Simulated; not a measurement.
# Cu_Sr in SrO: formation energy and charge states

Cu on a Sr site (Cu_Sr) in SrO (Fm3̄m), in a supercell of 54 atoms. The energies are r²SCAN results of an electronic-structure code. Formation energies are given with chemical potentials of the pure elements. For Sr that is the Sr-rich limit. Other conditions shift all charge states alike, by an amount that depends on the compounds of Cu too. The solid line is the lowest formation energy, dotted lines continue each charge state, and the slope is the charge.

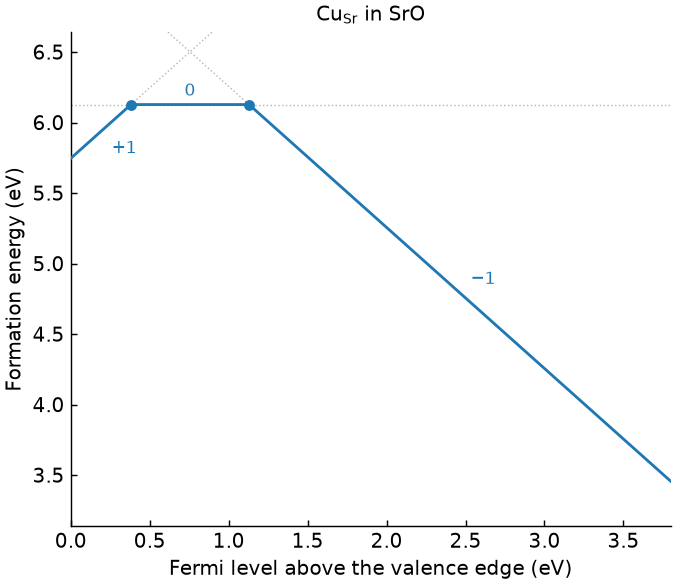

From the valence edge to the conduction edge the lowest charge state goes +1 → 0 → −1. The transition levels are ε(+1/0) = 0.38 eV and ε(0/−1) = 1.13 eV, counted from the valence edge.

Charge states from +1 to −1 were run. Charged states carry corrections for the periodic images and the potential's zero, of up to 0.26 eV. The gap is 3.80 eV in r²SCAN, as a rule still less than the measured one. The chemical potential of Cu is that of the pure element; where a compound with the host's elements holds it more firmly, the true limit is lower, which raises all these energies alike and leaves the levels alone.

Unless a measurement is named, the values are calculated.

Wall times in the study that this comes from, which may hold more runs than are used here, all on 4 threads of Arm Neoverse V1, shared host:

| run | level | formula | atoms | charge | k-mesh | cutoff | runs | wall time |
| --- | --- | --- | --- | --- | --- | --- | --- | --- |
| relaxation of atoms | r2SCAN | Sr26CuO27 | 54 | -1 | 1×1×1 | 500 eV | 1 | 4.9 min |
| relaxation of atoms | r2SCAN, spin-polarised | Sr26CuO27 | 54 | 0 | 1×1×1 | 500 eV | 1 | 9.4 min |
| relaxation of atoms | r2SCAN | Sr26CuO27 | 54 | +1 | 1×1×1 | 500 eV | 1 | 7.5 min |
| relaxation of atoms | r2SCAN, spin-polarised | Sr26CuO27 | 54 | +1 | 1×1×1 | 500 eV | 1 | 11 min |
| SCF | r2SCAN | SrO | 54 | 0 | 1×1×1 | 500 eV | 1 | 20 s |
| SCF and bands | r2SCAN | SrO | 2 | 0 | 9×9×9 | 500 eV | 2 | 1.5 s each |
| SCF, from a saved state | r2SCAN | Sr26CuO27 | 54 | -1 | 2×2×2 | 500 eV | 1 | 2.4 min |
| SCF, from a saved state | r2SCAN, spin-polarised | Sr26CuO27 | 54 | 0 | 2×2×2 | 500 eV | 3 | 8.6 to 37 min each |
| SCF and fields at the nuclei, from a saved state | r2SCAN, spin-polarised | Sr26CuO27 | 54 | 0 | 2×2×2 | 500 eV | 1 | 5.2 min |
| SCF, from a saved state | r2SCAN | Sr26CuO27 | 54 | +1 | 2×2×2 | 500 eV | 1 | 2.6 min |
| SCF and fields at the nuclei, from a saved state | r2SCAN, spin-polarised | Sr26CuO27 | 54 | +1 | 2×2×2 | 500 eV | 1 | 5.1 min |
| SCF | r2SCAN | SrO | 54 | 0 | 2×2×2 | 500 eV | 1 | 37 s |
| place-levels (post-processing) | r2SCAN | Sr26CuO27 | 54 | 0 | – | – | 1 | 0.6 s |

Each time is that of one step. Some steps read the files of earlier runs, which need not all be listed here.
